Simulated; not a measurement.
Run report: In, single-point calculation

The run: single-point calculation of In (slab, 5 atoms in the cell). Method and program: DFT, LDA, plane waves, PAW, no spin polarisation.

The structure derives from a Materials Project entry.

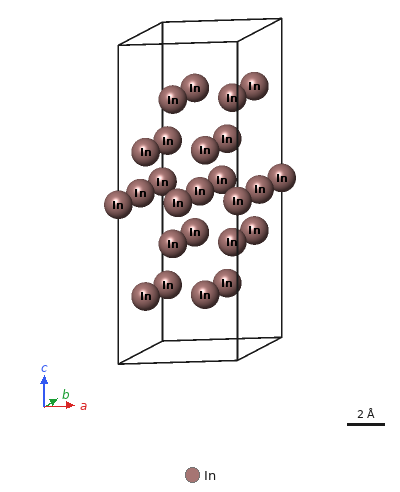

Figure 1. The input geometry (spheres-only view of the 2 × 2 repeat of the cell, with the vacuum cut short, seen slightly off an axis).

Input file:
```yaml
crystal:
  lattice:
    - [3.2661645816, 0.0, 0.0]
    - [1.6332812681, 2.8284666117, 0.0]
    - [0.0, 0.0, 25.6670321628]
  atoms:
    - { symbol: In, position: [0.3332791837, 0.3332791837, 0.2922036312] }
    - { symbol: In, position: [0.6665583674, 0.6665583674, 0.3961018156] }
    - { symbol: In, position: [0.9998375511, 0.9998375511, 0.5] }
    - { symbol: In, position: [0.3331167349, 0.3331167349, 0.6038981844] }
    - { symbol: In, position: [0.6663959186, 0.6663959186, 0.7077963688] }
basis:
  ecutwfc: 420
kpoints:
  mp_grid: { grid: [10, 10, 1], shift: [0.5, 0.5, 0.0] }
hamiltonian:
  xc: lda
scf:
  occupations: { method: gaussian, width: 0.1 }
  convergence: { dr2_threshold: 1.0e-09 }
output:
  forces: true
  eigenvalues: true
  stress: true
efield:
  axis: 3
  dipole_correction: true
  ramp_width: 0.04
```

Command:
```bash
dft run input.yaml --threads 4 --pin off --max-ram 8192MiB --backend cpu --events-out ev --progress --plain --runs-dir out
```

Log:
```
Warning: output.stress: scf.convergence.dr2_threshold = 1e-9 eV is looser than the 5e-10 eV advised for a printed stress (1e-10 eV for each atom of the cell: 5). What an SCF threshold leaves in a stress goes as its square root, and in the free energy as the threshold itself, and one threshold admits the most on a small cell: of the crystals measured, under no hybrid functional and no lock of the moments, on runs that ended without the residual-converged pass, on stresses that held no estimate of that error, the worst erred by over 100 MPa in a component at 1e-7 eV an atom and by under 5 at 1e-10. Set scf.convergence.dr2_threshold to 5e-10 eV or tighter. The threshold is an SCF's pass mark: one that does not reach it within its budget of iterations ends unconverged, or closes short of it on a stop that the run arms, and scf.convergence.dr2_threshold's page says what that costs each kind of run
Engine: dft, aarch64-unknown-linux-gnu
Pseudopotentials: kind: paw
Pseudopotential: In, paw, valence charge 13, recommended cutoff 420 eV (normal), In.paw
Functional definition: SPW92
  exchange = slater_x
  correlation = pw_c
Crystal: 5 atoms, lattice volume = 237.118 Å³
Basis set: ecut = 420 eV, 4705 PW (Γ)
Bands: 39, of which v1, the nominal top of the filled ones, is band 33 counted from 1 (32 counted from 0)
Symmetry: 2 space group operations
k-points: 30 of 100 (time reversal used)
Non-local potential: In, projectors of the file, l = 0: 2, l = 1: 2, l = 2: 2, l = 3: 2
PAW form: soft (Blöchl's): semilocal exchange-correlation on the pseudo side does not see the compensation charge
PAW frozen core: In, regenerated for the run's functional, and the local potential with it (the file was generated under x = pbe(κ = 0.804, μ = 0.2195149727645171), c = pbe(β = 0.06672455060314922))
PAW one-centre angular grid: In, 590 points (default); XC on 64 Gauss nodes
Initial density: superposition of atomic densities (neutral atoms: chi_scale 0, normalization atom), corrected by the library's trained network
Initial wavefunctions: pseudopotential atomic-orbital guess
Functional: x = slater, c = lda
SCF iter   1: F=—  HF=-27285.275768 eV  |F-HF|=—  |Δ(HF+E_count)|=         —  Δρ=5.52e-3  dr2=8.05e-2  ethr=1.77e-3  p=0.000 e·Å  D=4.36e-14 V/Å  ΔV_dip=-0.00 eV  dr2_dipole=5.46e-10  V_vac-E_F(+/−)=4.32/4.32 eV  ⟨swp⟩=6.8  Hψ=4676  notcnv=0
efield: sawtooth ramp at fractional position 0.9800 (placed from the atoms, in the widest stretch of the axis that holds none; the zero of the levels goes with the place), width 0.0400; the density the first Hamiltonian is built on has a dipole p = 0.000 e·Å; the dipole correction subtracts the counter field D = 4.36e-14 V/Å, which shifts the + side's vacuum level by -0.00 eV against the − side's; the planar-averaged density in the ramp window peaks in size at 6.7e-5 e/Å³
preconditioner: auto → LDOS  [metal: Δε(μ)=0.058 eV  Ē_g=14.551 eV  σ=0.100 eV  W_gap=0.32  n_scr=16 (ndim 8)  ℏωp=19.4 eV  f_vac=0.436  D(μ)=2.50/eV (n_scr^D=10)  β→1.0]
SCF iter   2: F=—  HF=-27285.268912 eV  |F-HF|=—  |Δ(HF+E_count)|=   6.86e-3  Δρ=4.17e-3  dr2=3.03e-2  ethr=1.24e-4  p=-0.000 e·Å  D=-1.11e-6 V/Å  ΔV_dip=0.00 eV  dr2_dipole=2.28e-10  V_vac-E_F(+/−)=4.22/4.22 eV  ⟨swp⟩=2.0  Hψ=2534  notcnv=0  defer=46
SCF iter   3: F=—  HF=-27285.254202 eV  |F-HF|=—  |Δ(HF+E_count)|=   1.47e-2  Δρ=5.53e-4  dr2=1.34e-3  ethr=4.66e-5  p=-0.000 e·Å  D=-2.95e-7 V/Å  ΔV_dip=0.00 eV  dr2_dipole=2.10e-10  V_vac-E_F(+/−)=4.20/4.20 eV  ⟨swp⟩=2.0  Hψ=2130  notcnv=0  defer=46
SCF iter   4: F=—  HF=-27285.254011 eV  |F-HF|=—  |Δ(HF+E_count)|=   1.91e-4  Δρ=6.14e-5  dr2=1.52e-5  ethr=2.06e-6  p=0.000 e·Å  D=7.48e-9 V/Å  ΔV_dip=-0.00 eV  dr2_dipole=1.18e-10  V_vac-E_F(+/−)=4.18/4.18 eV  ⟨swp⟩=2.1  Hψ=2087  notcnv=0  defer=46
SCF iter   5: F=—  HF=-27285.254011 eV  |F-HF|=—  |Δ(HF+E_count)|=   5.83e-7  Δρ=2.29e-5  dr2=3.03e-6  ethr=2.34e-8  p=-0.000 e·Å  D=-1.57e-8 V/Å  ΔV_dip=0.00 eV  dr2_dipole=1.99e-11  V_vac-E_F(+/−)=4.18/4.18 eV  ⟨swp⟩=2.0  Hψ=2110  notcnv=0  defer=46
SCF iter   6: F=—  HF=-27285.253956 eV  |F-HF|=—  |Δ(HF+E_count)|=   5.51e-5  Δρ=5.37e-6  dr2=8.59e-8  ethr=4.67e-9  p=-0.000 e·Å  D=-4.94e-9 V/Å  ΔV_dip=0.00 eV  dr2_dipole=2.60e-12  V_vac-E_F(+/−)=4.18/4.18 eV  ⟨swp⟩=2.2  Hψ=1947  notcnv=0  defer=43
SCF iter   7: F=—  HF=-27285.253956 eV  |F-HF|=—  |Δ(HF+E_count)|=   4.55e-8  Δρ=1.81e-6  dr2=1.05e-8  ethr=1.32e-10  p=0.000 e·Å  D=7.05e-9 V/Å  ΔV_dip=-0.00 eV  dr2_dipole=7.27e-15  V_vac-E_F(+/−)=4.18/4.18 eV  ⟨swp⟩=2.3  Hψ=2116  notcnv=0  defer=43
SCF iter   8: F=-27285.253956 eV  HF=-27285.253956 eV  |F-HF|=5.68e-10  |Δ(HF+E_count)|=  2.47e-10  Δρ=5.32e-7  dr2=4.75e-10  ethr=1.54e-12  p=0.000 e·Å  D=6.20e-11 V/Å  ΔV_dip=-0.00 eV  dr2_dipole=2.66e-15  V_vac-E_F(+/−)=4.18/4.18 eV  ⟨swp⟩=9.8  Hψ=6301  notcnv=0
SCF 1 converged in 8 iterations: F = -27285.253956 eV  dr2 = 4.75e-10
  greatest PAW one-centre occupation: 0.982 electrons in one spin orbital (limit 2), on the In atom at site 4 (counted from 0), in its partial waves of l = 2
SCF converged after 8 iterations
Free energy (F): -27285.253956 eV
Harris-Foulkes:  -27285.253956 eV  (|F-HF|=5.68e-10)
Internal energy: -27285.241567 eV  (E = F + TS)
E sigma→0 (E₀):  -27285.247761 eV
Entropy (-TS):   -0.012389 eV (-2.478 meV/atom)
Fermi energy:    3.588190 eV
Dipole field:    D = -0.000000 V/Å  (p = -0.000000 e·Å, saw-weighted, corrected)
Work function:   Φ+ = 4.1777 eV   Φ− = 4.1777 eV
Levels:          The Fermi level and band energies are counted from a zero that moves with the ramp; work functions are not
--- Per-component energies (eV) ---
  E_band       = -546.348824
  E_kinetic    = 1211.443512
  E_local      = -47389.835242  (includes V_loc(G=0)·N_el)
  E_nonlocal   = 1845.848632
  E_hartree    = 22894.735855
  E_xc         = -1070.824693
  E_vxc        = -508.555925  (∫ρ·V_xc dr)
  E_paw        = -20063.354178  (= ΣΔE_a)
  E_vpaw       = -1494.720157  (= ΣTr[D̂ρ^β])
  E_aug_tail   = 0.000127  (compensation charges beyond the density's cutoff)
  E_efield     = 0.000000  (sawtooth field / dipole correction)
  E_vefield    = 0.000000  (∫n·V_field dr)
  E_ewald      = 15285.321738
  E_core_change = 1.422682  (= ΣΔE_core)
  E_smearing   = -0.012389  (= −TS)
  E_closure    = 0.000000  (closes the sum)
  Σ components = -27285.253956   (vs F -27285.253956, Δ=0.00e0)
--- Forces (eV/Å), atoms counted from 1 ---
  atom   1  In    -0.00605482    -0.00349547    -0.01421183
  atom   2  In     0.01057136     0.00610288     0.06905006
  atom   3  In     0.00000001     0.00000001     0.00000000
  atom   4  In    -0.01057134    -0.00610287    -0.06905005
  atom   5  In     0.00605480     0.00349546     0.01421178
  max |Σ_I F_I| component: 2.45e-8 eV/Å
--- Stress (GPa, compression-positive) ---
       -0.948007       0.069907       0.005545
        0.069907      -1.028741       0.003201
        0.005545       0.003201      -0.146623
  P = ⅓ Tr σ = -0.7078 GPa (-7.078 kbar)
--- Band table (eV; the first three rows and the last of 30) ---
  k-point 0: bands = ["-11.0692", "-11.0451", "-11.0125", "-10.9969", "-10.9830", "-10.9776", "-10.9761", "-10.9658", "-10.9627", "-10.9580", "-10.9524", "-10.9113", "-10.9060", "-10.9034", "-10.8968", "-10.7925", "-10.7888", "-10.7712", "-10.7698", "-10.7212", "-10.7200", "-10.6645", "-10.6611", "-10.6235", "-10.6187", "-6.1450", "-5.5737", "-4.5982", "-3.2673", "-1.6998", "0.8509", "2.8762", "5.1172", "6.8764", "7.8223", "8.0692", "9.7128", "10.0066", "11.7571"]
  k-point 1: bands = ["-11.0511", "-11.0388", "-11.0222", "-11.0113", "-10.9817", "-10.9624", "-10.9498", "-10.9431", "-10.9405", "-10.9154", "-10.9129", "-10.9057", "-10.9009", "-10.8665", "-10.8523", "-10.8184", "-10.8049", "-10.7814", "-10.7672", "-10.7338", "-10.7235", "-10.6877", "-10.6739", "-10.6494", "-10.6173", "-5.8365", "-5.2632", "-4.2888", "-2.9664", "-1.4237", "1.1920", "3.1761", "5.3905", "7.1470", "8.0995", "8.3406", "9.5160", "9.9126", "10.0324"]
  k-point 2: bands = ["-11.1046", "-11.0696", "-11.0247", "-11.0067", "-10.9771", "-10.9624", "-10.9469", "-10.9344", "-10.9201", "-10.9108", "-10.8652", "-10.8503", "-10.8355", "-10.8263", "-10.8154", "-10.7939", "-10.7648", "-10.7559", "-10.7481", "-10.7354", "-10.7222", "-10.7060", "-10.6951", "-10.6564", "-10.6121", "-5.1075", "-4.5330", "-3.5638", "-2.2616", "-0.7694", "1.9599", "3.8563", "5.9731", "6.4233", "6.9448", "7.6738", "7.9253", "8.6846", "8.8688"]
  k-point 29: bands = ["-11.1977", "-11.1292", "-11.1088", "-11.0560", "-11.0399", "-11.0368", "-11.0066", "-10.9836", "-10.9700", "-10.9380", "-10.9230", "-10.8719", "-10.7801", "-10.7375", "-10.7075", "-10.6823", "-10.6598", "-10.6396", "-10.6348", "-10.6231", "-10.6137", "-10.5875", "-10.5870", "-10.5685", "-10.5614", "-0.8683", "-0.8651", "-0.4817", "-0.0199", "0.7438", "0.9031", "1.9456", "2.0794", "3.2721", "3.4694", "5.8978", "6.2876", "6.5425", "7.1032"]
```

Summary:

```json
{"quantity": "outcome", "value": "converged"}
{"quantity": "electrons treated", "value": "65"}
{"quantity": "free energy", "value": "−27285.2540 eV"}
{"quantity": "Fermi energy", "value": "3.588 eV"}
{"quantity": "gap on the k-point mesh", "value": "none (metallic)"}
{"quantity": "largest force (length of the vector)", "value": "0.070 eV/Å"}
{"quantity": "hardware", "value": "4 threads of Arm Neoverse V2, 24 GiB of memory available, shared host"}
{"quantity": "wall time", "value": "5.1 s (CPU time 20 s)"}
{"quantity": "peak memory", "value": "0.57 GiB"}
```

Notes:

Settings chosen away from the usual ones: kpoints.mp_grid.grid set to [10, 10, 1] (from [12, 12, 1]); scf.convergence.dr2_threshold set to 1e-09; kpoints.mp_grid.shift set to [0.5, 0.5, 0.0]. These settings are looser than, or depart from, a standard set-up, so the numbers are not reference values for this system. Warnings of the run: the SCF threshold is looser than advised for the printed stress.
